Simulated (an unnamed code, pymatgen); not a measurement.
# The cell of SiO₂ by eight functionals, against the measured one

SiO₂, trigonal, space group P3₁21 (No. 152), with a = 4.902 Å and c = 5.399 Å, as measured (Mineralogical Magazine 65, 489 (2001)). The cell and the atoms were relaxed at zero pressure with eight functionals in the unnamed code.

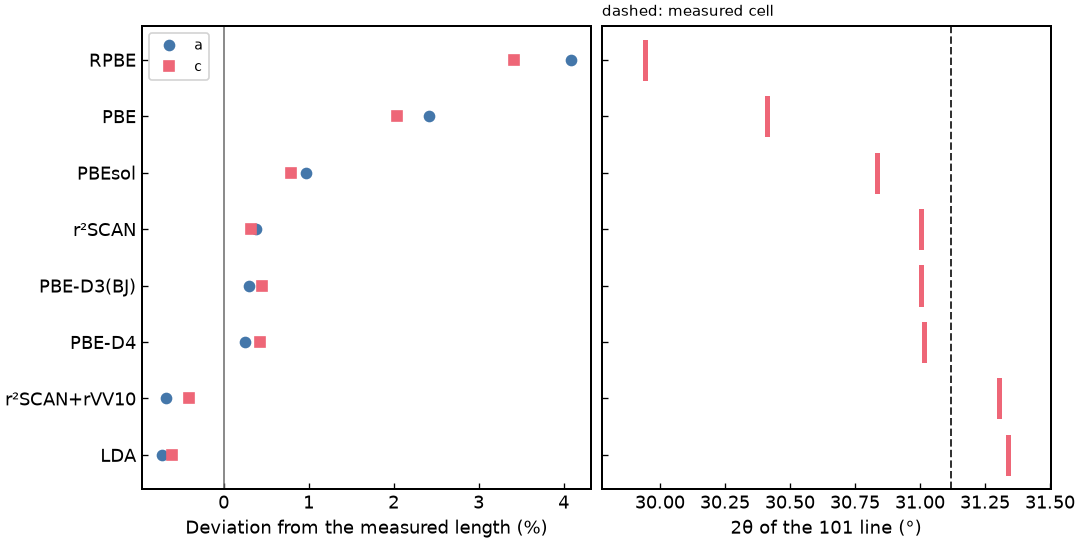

PBE-D4 and PBE-D3(BJ) come closest to the measured volume (+0.9 % and +1.1 %); LDA gives the smallest cell (−2.0 %) and RPBE the largest (+12.0 %). LDA, PBEsol and PBE follow in their usual order: LDA binds most strongly, PBE least. The dispersion correction in PBE-D4 makes the cell's volume 5.7 % smaller than with PBE alone. In a powder pattern that matters: with Co Kα radiation (1.7903 Å) the (101) line stands at 31.12° for the measured cell and between 29.94° and 31.34° for the computed ones. The computed cells leave out thermal expansion and zero-point motion, which usually make a real cell slightly larger; the temperature of the measurement isn't recorded.

| functional | a (Å) | c (Å) | volume (%) |
| --- | --- | --- | --- |
| measured | 4.902 | 5.399 |  |
| LDA | 4.866 | 5.366 | −2.0 |
| r²SCAN+rVV10 | 4.869 | 5.377 | −1.8 |
| PBE-D4 | 4.914 | 5.422 | +0.9 |
| PBE-D3(BJ) | 4.917 | 5.423 | +1.1 |
| r²SCAN | 4.920 | 5.416 | +1.1 |
| PBEsol | 4.949 | 5.442 | +2.8 |
| PBE | 5.020 | 5.509 | +7.0 |
| RPBE | 5.102 | 5.583 | +12.0 |

Run times and hardware (SiO2), all on 4 threads of Intel Xeon 6975P-C (Granite Rapids), shared host:

| program | run | level | atoms | k-mesh | cutoff | wall time |
| --- | --- | --- | --- | --- | --- | --- |
| pymatgen | X-ray powder pattern | – | – | – | – | 1.1 s |
| unnamed code | cell relaxation | PBE | 9 | 6×6×5 | 420 eV | 11 s |
| unnamed code | cell relaxation | LDA | 9 | 6×6×5 | 420 eV | 7.5 s |
| unnamed code | cell relaxation | PBEsol | 9 | 6×6×5 | 420 eV | 9.8 s |
| unnamed code | cell relaxation | PBE-D3(BJ) | 9 | 6×6×5 | 420 eV | 8.3 s |
| unnamed code | cell relaxation | PBE-D4 | 9 | 6×6×5 | 420 eV | 8.4 s |
| unnamed code | cell relaxation | RPBE | 9 | 6×6×5 | 420 eV | 14 s |
| unnamed code | cell relaxation | r2SCAN | 9 | 6×6×5 | 500 eV | 12 s |
| unnamed code | cell relaxation | r2SCAN+rVV10 | 9 | 6×6×5 | 500 eV | 20 s |
